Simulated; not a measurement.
# Direct or indirect: Cu3N (Pm-3m)

```cif
data_structure
_symmetry_space_group_name_H-M 'Pm-3m'
_symmetry_Int_Tables_number 221
_cell_length_a 3.8070
_cell_length_b 3.8070
_cell_length_c 3.8070
_cell_angle_alpha 90.000
_cell_angle_beta 90.000
_cell_angle_gamma 90.000
_cell_volume 55.18
loop_
_atom_site_label
_atom_site_type_symbol
_atom_site_symmetry_multiplicity
_atom_site_Wyckoff_symbol
_atom_site_fract_x
_atom_site_fract_y
_atom_site_fract_z
_atom_site_occupancy
Cu1 Cu 3 d 0.00000 0.00000 0.50000 1
N1 N 1 a 0.00000 0.00000 0.00000 1
```

Method: PBE, independent particles, without spin-orbit coupling, line width 0.15 eV (Gaussian). The band structure gives a fundamental gap of 0.17 eV. The spectrum of vertical transitions near the edge:

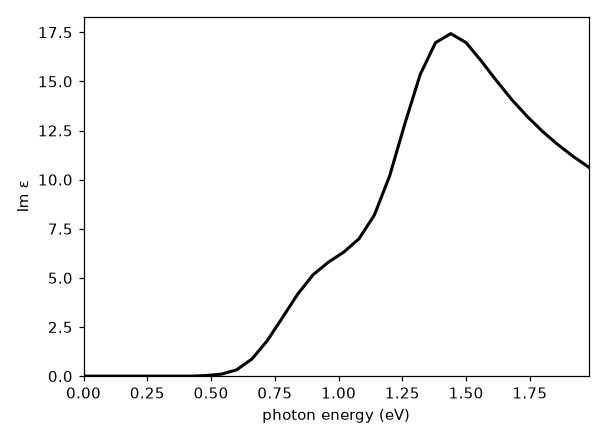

(1) Is the gap direct or indirect, and about where do vertical transitions set in?

Results:

(1) Indirect, by the band path, whose least direct gap is 0.70 eV. The curves fit this: they stay near zero above 0.17 eV and rise only from about 0.7 eV, though a forbidden direct transition would look alike. Lines are broadened by 0.15 eV, which spreads the edge, and phonons, which would give weak absorption from the fundamental gap up, are left out.

Measured cost of the runs behind these results (PBE, Cu3N, 4 atoms, k-mesh 6×6×6, cutoff 420 eV), all on 4 threads of Arm Neoverse V1, shared host:

| run | dense mesh | wall time |
| --- | --- | --- |
| SCF and bands | – | 1.6 s |
| SCF and optical response | 10×10×10 | 25 s |

[Logs are printed without paths, hosts, clocks, repeated set-up lines and the standing remarks that a program may print on its own settings, such as how far it seeks lower states.]
